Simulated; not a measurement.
# How the atoms sit in NbP₂

NbP₂ (space group C2/m, No. 12); a = 8.819 Å, b = 3.240 Å, c = 7.495 Å and β = 118.9°. Cell and atoms were relaxed with PBEsol.

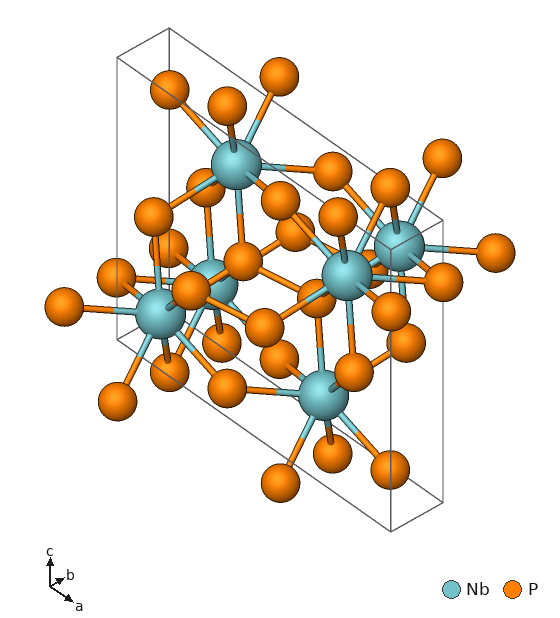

Thin lines mark the conventional cell. Atoms beyond the cell are drawn where they complete the neighbours of those inside.

Each Nb has eight P neighbours, 2.56–2.61 Å away. Taken together, the bonds run through the whole crystal in three dimensions.

The conventional cell holds 4 formula units in 187.4 Å³, which makes a density of 5.49 g/cm³. Whether NbP₂ takes this structure at room conditions isn't tested here.

The run (cell relaxation, PBEsol, NbP2, 6 atoms, k-mesh 13×13×6, cutoff 420 eV) took 5.8 min on 1 thread of Arm Neoverse V1, shared host.
